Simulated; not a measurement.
**Charge state 0 of V_Mg in MgO (Fm-3m)**

One charge state (0) of a vacancy in MgO (Fm-3m), run in a cell of 54 host atoms with 1 Mg taken out.

Calculated with an electronic-structure code; plane-wave PAW DFT, r2SCAN; relaxation and single points of a defect supercell.

### Step 1. The starting structure

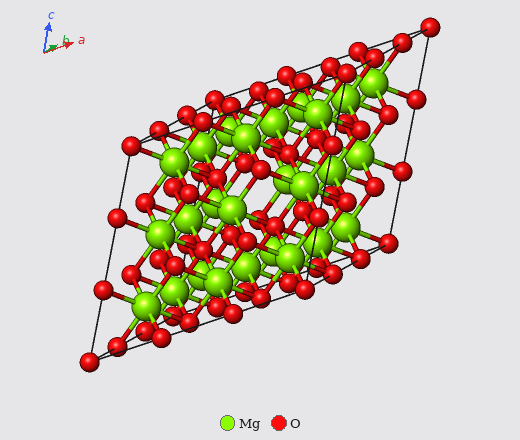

Start, viewed slightly off an axis; magnesium green, oxygen red. Bonds to atoms that aren't drawn are left out. Some periodic images of atoms are drawn too.

The cell holds 53 atoms: 26 Mg and 27 O. Cell: a = 8.925 Å, b = 8.925 Å, c = 8.925 Å, α = 60.0°, β = 60.0°, γ = 60.0°. It derives from MgO (space group Fm-3m). Nearest the centre at fractional (0.667, 0.667, 0.333): O28 at 2.10 Å, O44 at 2.10 Å, O32 at 2.10 Å, O50 at 2.10 Å, O46 at 2.10 Å, O34 at 2.10 Å, Mg35 at 2.98 Å, Mg9 at 2.98 Å.

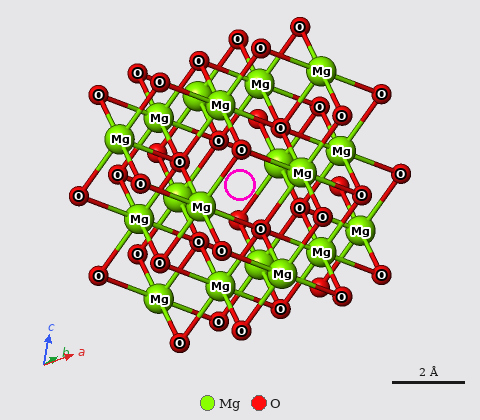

The atoms within 5 Å of the centre. A ring marks the centre wherever it is empty.

As a file:

```xyz
53
Lattice="0.0000 6.3112 6.3112 6.3112 0.0000 6.3112 6.3112 6.3112 0.0000" Properties=species:S:1:pos:R:3 pbc="T T T"
Mg    0.0000    0.0000    0.0000
O     2.1037    2.1037    2.1037
Mg    2.1037    2.1037    0.0000
O     4.2075    4.2075    2.1037
Mg    4.2075    4.2075    0.0000
O     6.3112    6.3112    2.1037
Mg    2.1037    0.0000    2.1037
O     4.2075    2.1037    4.2075
Mg    4.2075    2.1037    2.1037
O     6.3112    4.2075    4.2075
Mg    6.3112    4.2075    2.1037
O     8.4150    6.3112    4.2075
Mg    4.2075    0.0000    4.2075
O     6.3112    2.1037    6.3112
Mg    6.3112    2.1037    4.2075
O     8.4150    4.2075    6.3112
Mg    8.4150    4.2075    4.2075
O    10.5187    6.3112    6.3112
Mg    0.0000    2.1037    2.1037
O     2.1037    4.2075    4.2075
Mg    2.1037    4.2075    2.1037
O     4.2075    6.3112    4.2075
Mg    4.2075    6.3112    2.1037
O     6.3112    8.4150    4.2075
Mg    2.1037    2.1037    4.2075
O     4.2075    4.2075    6.3112
Mg    4.2075    4.2075    4.2075
O     6.3112    6.3112    6.3112
Mg    6.3112    6.3112    4.2075
O     8.4150    8.4150    6.3112
Mg    4.2075    2.1037    6.3112
O     6.3112    4.2075    8.4150
Mg    6.3112    4.2075    6.3112
O     8.4150    6.3112    8.4150
Mg    8.4150    6.3112    6.3112
O    10.5187    8.4150    8.4150
Mg    0.0000    4.2075    4.2075
O     2.1037    6.3112    6.3112
Mg    2.1037    6.3112    4.2075
O     4.2075    8.4150    6.3112
Mg    4.2075    8.4150    4.2075
O     6.3112   10.5187    6.3112
Mg    2.1037    4.2075    6.3112
O     4.2075    6.3112    8.4150
Mg    4.2075    6.3112    6.3112
O     6.3112    8.4150    8.4150
Mg    6.3112    8.4150    6.3112
O     8.4150   10.5187    8.4150
Mg    4.2075    4.2075    8.4150
O     6.3112    6.3112   10.5187
O     8.4150    8.4150   10.5187
Mg    8.4150    8.4150    8.4150
O    10.5187   10.5187   10.5187
```

Screening for the image-charge correction: ε∞ = 3.24, ε0 = 10.37, from a response run on this crystal (DFPT, PBEsol) at that run's own cell.

The cell's shortest repeat is 8.9 Å.

Spin is on, and the cell's moment is fixed at 2 μB.

### Step 2. Relaxation, r2SCAN

Each atom starts 0.05 Å or so off its site in a random direction: a symmetric start keeps its symmetry, and would miss off-centre moves and Jahn–Teller distortions. Forces are taken at one point at (¼, ¼, ¼). The moment is locked at 2 μB to get this spin state; other moments, where tried, are runs of their own.

File q0_M2.relax/input.yaml:

```yaml
crystal:
  lattice:
    - [0.0, 2.10374764, 2.10374764]
    - [2.10374764, 0.0, 2.10374764]
    - [2.10374764, 2.10374764, 0.0]
  atoms:
    - { symbol: Mg, position: [0.0, 0.0, 0.0] }
    - { symbol: O, position: [0.5, 0.5, 0.5] }
  supercell: [3, 3, 3]
  defects: [{ vacancy: 50 }]
basis:
  ecutwfc: 500
  xc_grid: 2
hamiltonian:
  xc: r2scan
  pseudopotentials: { kind: paw, paw: { folder: soft_1 } }
kpoints:
  mp_grid: { grid: [1, 1, 1], shift: [0.25, 0.25, 0.25] }
magnetization:
  spin_polarized: true
  initial_magnetization: 2
  spin_locking: { lock_magnetization: hard }
scf:
  occupations: { method: fixed }
  max_iter: 80
output:
  forces: true
  charged_corrections: { epsilon: 3.24, static_epsilon: 10.37 }
relax:
  f_tol: 0.02
  max_steps: 80
  random_displacement: { amplitude: 0.05, seed: 5111 }
checkpoint:
  write: "../q0_M2.relax.run"
  compress: false
  write_wavefunctions: true
  write_every: 100000
```

On the command line:

```
$ dft run input.yaml --threads 4 --pin off --max-ram 15073MiB --backend cpu --events-out ev --progress --plain --runs-dir out
```

Numbers of over 12 decimals in the logs are rounded to 6 here.

Output:

```text
[... repeated set-up lines and file paths are left out, and long positions are rounded to six places ...]
Warning: This run holds its total moment fixed (magnetization.spin_locking.lock_magnetization: hard) and mixes its density by anderson or broyden (scf.mixing.algorithm, typed or taken by auto). [...]
Engine: dft, aarch64-unknown-linux-gnu
Pseudopotentials: kind: paw
Pseudopotential: Mg, paw, valence charge 10, recommended cutoff 500 eV (meta_gga), soft_1/Mg.paw
Pseudopotential: O, paw, valence charge 6, recommended cutoff 500 eV (meta_gga), soft_1/O.paw
Functional definition: r2SCAN
  parameter k0 = 0.174
  parameter k1 = 0.065
  parameter a1 = 4.9479
  exchange = r2scan_x(k0 = k0, k1 = k1, a1 = a1)
  correlation = r2scan_c
Crystal: 53 atoms, lattice volume = 502.776 Å³
Basis set: ecut = 500 eV, 12675 PW (Γ), exchange–correlation on 144×144×144 points (8 copies of the dense FFT grid, shifted against one another)
Bands: 265, of which v1, the nominal top of the filled ones, is band 211 counted from 1 (210 counted from 0)
Symmetry: 1 space group operations
k-points: 1
Non-local potential: Mg, projectors of the file, l = 0: 3, l = 1: 2, l = 2: 1
Non-local potential: O, projectors of the file, l = 0: 2, l = 1: 2, l = 2: 1
PAW form: soft (Blöchl's): semilocal exchange-correlation on the pseudo side does not see the compensation charge
PAW frozen core: Mg, regenerated for the run's functional (the file was generated under x = pbe(κ = 0.804, μ = 0.219515), c = pbe(β = 0.066725))
PAW frozen core: O, regenerated for the run's functional (the file was generated under x = pbe(κ = 0.804, μ = 0.219515), c = pbe(β = 0.066725))
PAW one-centre angular grid: Mg, 302 points (default); XC on 224 Gauss nodes
PAW one-centre angular grid: O, 302 points (default); XC on 160 Gauss nodes
Initial density: superposition of atomic densities (chi_scale 0.1, normalization cell, long waves kept (reshape's long-wave potential 0.29 eV rms))
Starting moments: Σ|m| = 2 μB on 53 of 53 sites
Initial wavefunctions: pseudopotential atomic-orbital guess
Functional: x = r2scan, c = r2scan; τ floored in thin density (d = 2e-4 eV/Å³)
SCF iter   1: F=—  HF=-65506.865312 eV  |F-HF|=—  |Δ(HF+E_count)|=         —  Δρ=5.05e-2 (↑3.65e-2 ↓5.05e-2)  dr2=2.20e1  dr2_τ=5.07e-1  dr2_m=9.35e-1  M=2.000 μB ∫|m|=2.115 μB  β_m=1.20  ethr=3.10e-3  ⟨swp⟩=5.0  Hψ=1536  notcnv=0  defer=102
preconditioner: auto → Resta (q_TF=auto, 2.650 Å⁻¹)  ε∞=3.1  [insulator: Δε(μ)=0.043 eV  Ē_g=16.838 eV  n_scr=168 (ndim 8)  ℏωp=24.2 eV  f_vac=0.002  ε∞_Penn≈3.1]
spin=Collinear: Resta preconditioning applied to the charge; magnetization (m = ρ↑ − ρ↓) channel mixes plain (no charge-response kernel on spin).
SCF iter   2: F=—  HF=-65511.918344 eV  |F-HF|=—  |Δ(HF+E_count)|=    5.05e0  Δρ=2.92e-2 (↑2.92e-2 ↓2.78e-2)  dr2=1.05e1  dr2_τ=9.03e-2  dr2_m=1.07e-2  M=2.000 μB ∫|m|=2.278 μB  β_m=1.20  ethr=3.10e-3  ⟨swp⟩=3.0  Hψ=998  notcnv=0  defer=98  κ⁻¹=1.0e0(r=1)
SCF iter   3: F=—  HF=-65515.517669 eV  |F-HF|=—  |Δ(HF+E_count)|=    3.60e0  Δρ=3.31e-2 (↑1.28e-2 ↓3.31e-2)  dr2=8.52e0  dr2_τ=1.48e-1  dr2_m=9.94e-1  M=2.000 μB ∫|m|=2.434 μB  β_m=1.20  ethr=2.48e-3  ⟨swp⟩=2.5  Hψ=873  notcnv=0  defer=102  κ⁻¹=1.3e-1(r=2)
SCF iter   4: F=—  HF=-65515.639975 eV  |F-HF|=—  |Δ(HF+E_count)|=   1.22e-1  Δρ=2.55e-2 (↑1.25e-2 ↓2.55e-2)  dr2=6.27e0  dr2_τ=7.67e-2  dr2_m=4.24e-1  M=2.000 μB ∫|m|=2.375 μB  β_m=1.20  ethr=2.02e-3  ⟨swp⟩=2.0  Hψ=507  notcnv=0  defer=101  κ⁻¹=1.4e-2(r=3)
SCF iter   5: F=—  HF=-65516.247944 eV  |F-HF|=—  |Δ(HF+E_count)|=   6.08e-1  Δρ=2.25e-2 (↑8.51e-3 ↓2.25e-2)  dr2=3.54e0  dr2_τ=8.07e-2  dr2_m=5.64e-1  M=2.000 μB ∫|m|=2.330 μB  β_m=1.20  ethr=1.49e-3  ⟨swp⟩=2.0  Hψ=665  notcnv=0  defer=104  κ⁻¹=5.0e-3(r=4)
SCF iter   6: F=—  HF=-65516.700726 eV  |F-HF|=—  |Δ(HF+E_count)|=   4.53e-1  Δρ=1.38e-2 (↑4.30e-3 ↓1.38e-2)  dr2=1.38e0  dr2_τ=2.48e-2  dr2_m=2.04e-1  M=2.000 μB ∫|m|=2.300 μB  β_m=1.20  ethr=8.38e-4  ⟨swp⟩=2.0  Hψ=613  notcnv=0  defer=104  κ⁻¹=4.1e-3(r=5)
SCF iter   7: F=—  HF=-65516.740797 eV  |F-HF|=—  |Δ(HF+E_count)|=   4.01e-2  Δρ=1.20e-2 (↑3.88e-3 ↓1.20e-2)  dr2=1.15e0  dr2_τ=1.76e-2  dr2_m=1.37e-1  M=2.000 μB ∫|m|=2.291 μB  β_m=1.20  ethr=3.26e-4  ⟨swp⟩=1.5  Hψ=568  notcnv=0  defer=103  κ⁻¹=1.2e-3(r=6)
SCF iter   8: F=—  HF=-65516.879333 eV  |F-HF|=—  |Δ(HF+E_count)|=   1.39e-1  Δρ=1.79e-2 (↑2.54e-3 ↓1.79e-2)  dr2=2.23e0  dr2_τ=4.00e-2  dr2_m=3.73e-1  M=2.000 μB ∫|m|=2.329 μB  β_m=1.20  ethr=2.73e-4  ⟨swp⟩=2.5  Hψ=543  notcnv=0  defer=104  κ⁻¹=4.3e-4(r=7)
SCF iter   9: F=—  HF=-65516.826766 eV  |F-HF|=—  |Δ(HF+E_count)|=   5.26e-2  Δρ=1.28e-2 (↑2.01e-3 ↓1.28e-2)  dr2=1.17e0  dr2_τ=1.83e-2  dr2_m=1.83e-1  M=2.000 μB ∫|m|=2.295 μB  β_m=1.20  ethr=2.73e-4  ⟨swp⟩=2.0  Hψ=527  notcnv=0  defer=104  κ⁻¹=3.3e-4(r=8)
SCF iter  10: F=—  HF=-65516.814437 eV  |F-HF|=—  |Δ(HF+E_count)|=   1.23e-2  Δρ=9.52e-3 (↑1.88e-3 ↓9.52e-3)  dr2=6.56e-1  dr2_τ=1.01e-2  dr2_m=9.84e-2  M=2.000 μB ∫|m|=2.283 μB  β_m=1.20  ethr=2.73e-4  ⟨swp⟩=1.0  Hψ=497  notcnv=0  defer=97  κ⁻¹=3.0e-4(r=8)
SCF iter  11: F=—  HF=-65516.807808 eV  |F-HF|=—  |Δ(HF+E_count)|=   6.63e-3  Δρ=3.01e-3 (↑1.63e-3 ↓3.01e-3)  dr2=4.74e-2  dr2_τ=1.27e-3  dr2_m=1.00e-2  M=2.000 μB ∫|m|=2.273 μB  β_m=1.20  ethr=1.55e-4  ⟨swp⟩=2.0  Hψ=439  notcnv=0  defer=104  κ⁻¹=4.8e-4(r=8)
SCF iter  12: F=—  HF=-65516.820386 eV  |F-HF|=—  |Δ(HF+E_count)|=   1.26e-2  Δρ=3.99e-3 (↑1.19e-3 ↓3.99e-3)  dr2=1.19e-1  dr2_τ=1.74e-3  dr2_m=1.58e-2  M=2.000 μB ∫|m|=2.276 μB  β_m=1.20  ethr=1.12e-5  ⟨swp⟩=2.0  Hψ=625  notcnv=0  defer=104  κ⁻¹=9.5e-5(r=8)
SCF iter  13: F=—  HF=-65516.825111 eV  |F-HF|=—  |Δ(HF+E_count)|=   4.72e-3  Δρ=6.90e-3 (↑1.04e-3 ↓6.90e-3)  dr2=3.63e-1  dr2_τ=5.92e-3  dr2_m=5.39e-2  M=2.000 μB ∫|m|=2.279 μB  β_m=1.20  ethr=1.12e-5  ⟨swp⟩=2.0  Hψ=612  notcnv=0  defer=104  κ⁻¹=1.8e-4(r=8)
SCF iter  14: F=—  HF=-65516.824849 eV  |F-HF|=—  |Δ(HF+E_count)|=   2.62e-4  Δρ=4.53e-3 (↑5.94e-4 ↓4.53e-3)  dr2=1.39e-1  dr2_τ=2.17e-3  dr2_m=2.32e-2  M=2.000 μB ∫|m|=2.275 μB  β_m=1.20  ethr=1.12e-5  ⟨swp⟩=2.0  Hψ=597  notcnv=0  defer=104  κ⁻¹=2.0e-4(r=8)
SCF iter  15: F=—  HF=-65516.827493 eV  |F-HF|=—  |Δ(HF+E_count)|=   2.64e-3  Δρ=6.14e-3 (↑5.87e-4 ↓6.14e-3)  dr2=2.90e-1  dr2_τ=4.55e-3  dr2_m=4.24e-2  M=2.000 μB ∫|m|=2.274 μB  β_m=1.20  ethr=1.12e-5  ⟨swp⟩=2.0  Hψ=546  notcnv=0  defer=104  κ⁻¹=1.4e-4(r=8)
SCF iter  16: F=—  HF=-65516.824214 eV  |F-HF|=—  |Δ(HF+E_count)|=   3.28e-3  Δρ=2.22e-3 (↑4.05e-4 ↓2.22e-3)  dr2=2.98e-2  dr2_τ=4.88e-4  dr2_m=5.34e-3  M=2.000 μB ∫|m|=2.269 μB  β_m=1.20  ethr=1.12e-5  ⟨swp⟩=2.0  Hψ=445  notcnv=0  defer=104  κ⁻¹=1.5e-4(r=8)
[...]
SCF iter   7: F=—  HF=-65518.218449 eV  |F-HF|=—  |Δ(HF+E_count)|=   1.72e-5  Δρ=5.72e-5 (↑1.60e-5 ↓5.72e-5)  dr2=2.60e-5  dr2_τ=3.92e-7  dr2_m=3.37e-6  M=2.000 μB ∫|m|=2.268 μB  β_m=1.20  ethr=1.13e-7  ⟨swp⟩=1.0  Hψ=435  notcnv=0  defer=95  κ⁻¹=7.6e-5(r=6)
SCF iter   8: F=—  HF=-65518.219031 eV  |F-HF|=—  |Δ(HF+E_count)|=   5.82e-4  Δρ=2.61e-5 (↑6.39e-6 ↓2.61e-5)  dr2=4.86e-6  dr2_τ=7.71e-8  dr2_m=6.62e-7  M=2.000 μB ∫|m|=2.268 μB  β_m=1.20  ethr=6.16e-9  ⟨swp⟩=1.5  Hψ=516  notcnv=0  defer=95  κ⁻¹=1.9e-5(r=7)
SCF iter   9: F=—  HF=-65518.219031 eV  |F-HF|=—  |Δ(HF+E_count)|=   6.30e-8  Δρ=1.42e-5 (↑4.11e-6 ↓1.42e-5)  dr2=1.39e-6  dr2_τ=2.03e-8  dr2_m=1.79e-7  M=2.000 μB ∫|m|=2.268 μB  β_m=1.20  ethr=1.15e-9  ⟨swp⟩=1.0  Hψ=435  notcnv=0  defer=95  κ⁻¹=8.3e-6(r=8)
SCF iter  10: F=—  HF=-65518.219031 eV  |F-HF|=—  |Δ(HF+E_count)|=   4.43e-8  Δρ=1.19e-5 (↑2.80e-6 ↓1.19e-5)  dr2=9.66e-7  dr2_τ=1.34e-8  dr2_m=1.31e-7  M=2.000 μB ∫|m|=2.268 μB  β_m=1.20  ethr=3.29e-10  ⟨swp⟩=1.0  Hψ=435  notcnv=0  defer=95  κ⁻¹=2.0e-6(r=8)
SCF iter  11: F=—  HF=-65518.219031 eV  |F-HF|=—  |Δ(HF+E_count)|=   2.11e-8  Δρ=7.05e-6 (↑1.33e-6 ↓7.05e-6)  dr2=3.31e-7  dr2_τ=5.70e-9  dr2_m=5.56e-8  M=2.000 μB ∫|m|=2.268 μB  β_m=1.20  ethr=2.29e-10  ⟨swp⟩=1.5  Hψ=436  notcnv=0  defer=95  κ⁻¹=1.8e-6(r=8)
SCF iter  12: F=—  HF=-65518.219031 eV  |F-HF|=—  |Δ(HF+E_count)|=   5.39e-9  Δρ=3.70e-6 (↑1.20e-6 ↓3.70e-6)  dr2=9.48e-8  dr2_τ=1.45e-9  dr2_m=1.24e-8  M=2.000 μB ∫|m|=2.268 μB  β_m=1.20  ethr=2.37e-11  ⟨swp⟩=2.0  Hψ=1166  notcnv=0  κ⁻¹=8.5e-7(r=8)
SCF iter  13: F=—  HF=-65518.219031 eV  |F-HF|=—  |Δ(HF+E_count)|=   4.97e-9  Δρ=2.25e-6 (↑5.85e-7 ↓2.25e-6)  dr2=3.57e-8  dr2_τ=6.42e-10  dr2_m=5.54e-9  M=2.000 μB ∫|m|=2.268 μB  β_m=1.20  ethr=2.25e-11  ⟨swp⟩=3.0  Hψ=1101  notcnv=0  κ⁻¹=6.8e-7(r=8)
SCF iter  14: F=-65518.219031 eV  HF=-65518.219031 eV  |F-HF|=8.51e-10  |Δ(HF+E_count)|=  1.09e-10  Δρ=7.54e-7 (↑3.69e-7 ↓7.54e-7)  dr2=3.82e-9  dr2_τ=7.21e-11  dr2_m=4.42e-10  M=2.000 μB ∫|m|=2.268 μB  ethr=8.47e-12  ⟨swp⟩=2.0  Hψ=927  notcnv=0
SCF 8 converged in 14 iterations: F = -65518.219031 eV  dr2 = 3.82e-9
relax step   8: F+E_penalty+E_count = -65518.21903082 eV  Δ(F+E_penalty+E_count) = -1.472e-4 eV  max|allowed force component| = 6.316e-3 eV/Å  Δτ_max = 0.0016 Å  (14 SCF iters, accepted)
NSCF: frozen V_eff on 1 k-points
the band table was solved once a step of the walk had ended and its energy, with any forces and stress, was formed, with the checks that follow a solve (2217 applications of the Hamiltonian). They found nothing against the state; [...]
iter 1 solved again at ethr=1.00e-12 eV; its pass at ethr=3.10e-3 eV (dr2=3.65e-9 eV) is discarded
SCF iter   1: F=—  HF=-65518.219031 eV  |F-HF|=—  |Δ(HF+E_count)|=         —  Δρ=7.55e-7 (↑3.68e-7 ↓7.55e-7)  dr2=3.83e-9  dr2_τ=7.26e-11  dr2_m=4.40e-10  M=2.000 μB ∫|m|=2.268 μB  β_m=1.20  ethr=1.00e-12  ⟨swp⟩=2.5  Hψ=1949  notcnv=0
SCF iter   2: F=—  HF=-65518.219031 eV  |F-HF|=—  |Δ(HF+E_count)|=  3.20e-10  Δρ=1.03e-6 (↑3.50e-7 ↓1.03e-6)  dr2=7.40e-9  dr2_τ=1.57e-10  dr2_m=1.25e-9  M=2.000 μB ∫|m|=2.268 μB  β_m=1.20  ethr=1.00e-12  ⟨swp⟩=2.0  Hψ=919  notcnv=0  κ⁻¹=1.0e0(r=1)
SCF iter   3: F=-65518.219031 eV  HF=-65518.219031 eV  |F-HF|=3.93e-10  |Δ(HF+E_count)|=  5.09e-11  Δρ=3.76e-7 (↑3.09e-7 ↓3.76e-7)  dr2=1.12e-9  dr2_τ=2.28e-11  dr2_m=5.53e-11  M=2.000 μB ∫|m|=2.268 μB  ethr=1.00e-12  ⟨swp⟩=2.0  Hψ=924  notcnv=0
SCF 9 converged in 3 iterations: F = -65518.219031 eV  dr2 = 1.12e-9
NSCF: frozen V_eff on 1 k-points
the band table was solved once a step of the walk had ended and its energy, with any forces and stress, was formed, with the checks that follow a solve (1576 applications of the Hamiltonian). They found nothing against the state; [...]
SCF converged after 3 iterations
Stability not checked: this state was not tested for a lower state beside it, because the mixer in use, unlike msr1, does not test its closes by its own steps (another_mixer; see scf.mixing.algorithm and scf.lower_state_search)
Magnetization: 2.0000 μB (212.0000 up, 210.0000 down)
Absolute magnetization: 2.2665 μB (∫|ρ↑−ρ↓|, with the PAW one-centre terms)
Spin contamination: 0.0043 ħ² per cell (⟨S²⟩ above its minimum at these occupations)
Per-site moments (μB) at R_I (Å): [(0.000467905, 0.830602), (0.078758, 0.866408), (-0.000572419, 0.866408), [... 50 left out ...]
Free energy (F): -65518.219031 eV
Harris-Foulkes:  -65518.219031 eV  (|F-HF|=3.93e-10)
Internal energy: -65518.219031 eV  (E = F + TS)
E sigma→0 (E₀):  -65518.219031 eV
Fermi energy:    7.387209 (↑ 7.158881, ↓ 7.387209) eV
--- Per-component energies (eV) ---
  E_band       = -8292.476640
  E_kinetic    = 6520.052399
  E_local      = -45494.197057  (includes V_loc(G=0)·N_el)
  E_nonlocal   = 6466.992414
  E_hartree    = 15243.943613
  E_xc         = -2632.359470
  E_vxc        = -3793.124432  (∫ρ·V_xc dr)
  E_paw        = -12362.558815  (= ΣΔE_a)
  E_vpaw       = -2723.416671  (= ΣTr[D̂ρ^β])
  E_aug_tail   = 0.007325  (compensation charges beyond the density's cutoff)
  E_vtau       = 243.322232  (kinetic-family band-sum trace: ∫τ·v_τ [+ j·A + Jᵃ·Aᵃ] dr)
  E_ewald      = -33258.555621
  E_core_change = -1.543820  (= ΣΔE_core)
  E_smearing   = -0.000000  (= −TS)
  E_closure    = 0.000000  (closes the sum)
  Σ components = -65518.219031   (vs F -65518.219031, Δ=0.00e0)
--- Forces (eV/Å), atoms counted from 1 ---
  atom   1  Mg    -0.00250911     0.00177944    -0.00552044
  atom   2  O      0.00030042     0.00194536     0.00043753
  [... 25 atoms left out ...]
  atom  28  O     -0.00068683     0.00145513     0.00337689
  [... 3 atoms left out ...]
  atom  32  O     -0.00110473    -0.00043703     0.00135234
  [... 1 atom left out ...]
  atom  34  O     -0.00287412    -0.00226675     0.00124308
  atom  35  Mg     0.00520561    -0.00043452    -0.00265172
  [... 3 atoms left out ...]
  atom  39  Mg    -0.00603176    -0.00074163    -0.00032419
  [... 4 atoms left out ...]
  atom  44  O     -0.00165276    -0.00081290    -0.00055761
  [... 1 atom left out ...]
  atom  46  O     -0.00249125    -0.00162330     0.00001684
  atom  47  Mg    -0.00189408     0.00265322     0.00238912
  [... 2 atoms left out ...]
  atom  50  O      0.00147888     0.00018164     0.00243743
  [... 1 atom left out ...]
  atom  52  Mg     0.00249441     0.00498692     0.00072058
  [... 1 atom left out ...]
  max |Σ_I F_I| component: 1.11e-2 eV/Å
--- Band table (eV) ---
  k-point 0 ↑: bands = ["-67.7072", "-67.7067", "-67.7051", "-67.7047", [... 257 left out ...] "20.8907", "20.8913", "20.9602", "21.1388"]
  k-point 0 ↓: bands = ["-67.7077", "-67.7072", "-67.7056", "-67.7052", [... 257 left out ...] "20.9748", "20.9752", "21.0046", "21.1707"]
--- Relaxed structure (8 steps of the walk, 7 accepted, 0 SCFs on fresh bases) ---
  F+E_penalty+E_count = -65518.21903082 eV   max|allowed force component| = 6.316e-3 eV/Å
  atoms:
    - { symbol: Mg, position: [0.002307, 0.001878, -0.001627] }
    - { symbol: O, position: [0.166911, 0.166703, 0.165858] }
    [... 25 atoms left out ...]
    - { symbol: O, position: [0.490734, 0.490463, 0.508939] }
    [... 3 atoms left out ...]
    - { symbol: O, position: [0.490907, 0.842733, 0.157025] }
    [... 1 atom left out ...]
    - { symbol: O, position: [0.490832, 0.842666, 0.509055] }
    - { symbol: Mg, position: [0.340619, 0.666405, 0.659192] }
    [... 3 atoms left out ...]
    - { symbol: Mg, position: [0.666560, -0.005055, 0.332945] }
    [... 4 atoms left out ...]
    - { symbol: O, position: [0.843041, 0.490678, 0.157074] }
    [... 1 atom left out ...]
    - { symbol: O, position: [0.842892, 0.490522, 0.509006] }
    - { symbol: Mg, position: [0.666504, 0.340189, 0.659342] }
    [... 2 atoms left out ...]
    - { symbol: O, position: [0.842706, 0.842436, 0.156742] }
    [... 1 atom left out ...]
    - { symbol: Mg, position: [0.666815, 0.666617, 0.660211] }
    [... 1 atom left out ...]
```

Wall time 5.7 min (4 threads of Arm Neoverse V1, shared host); peak memory 2.4 GiB; 22 min of CPU time.

(Part 1 of 2 ends here.)

[Logs are printed without paths, hosts, clocks, repeated set-up lines and the standing remarks that a program may print on its own settings, such as how far it seeks lower states.]

[Hosts, paths, dates, database ids (printed as entryN), source tags and the programs' standing remarks are cut or masked in the printed files.]

[A defect's name tells the site on which it was built; relaxed atoms can leave that site.]

[For some hosts the program warned that the k-mesh of the response run may be too coarse for force constants and the static dielectric constant; such warnings are not shown here.]
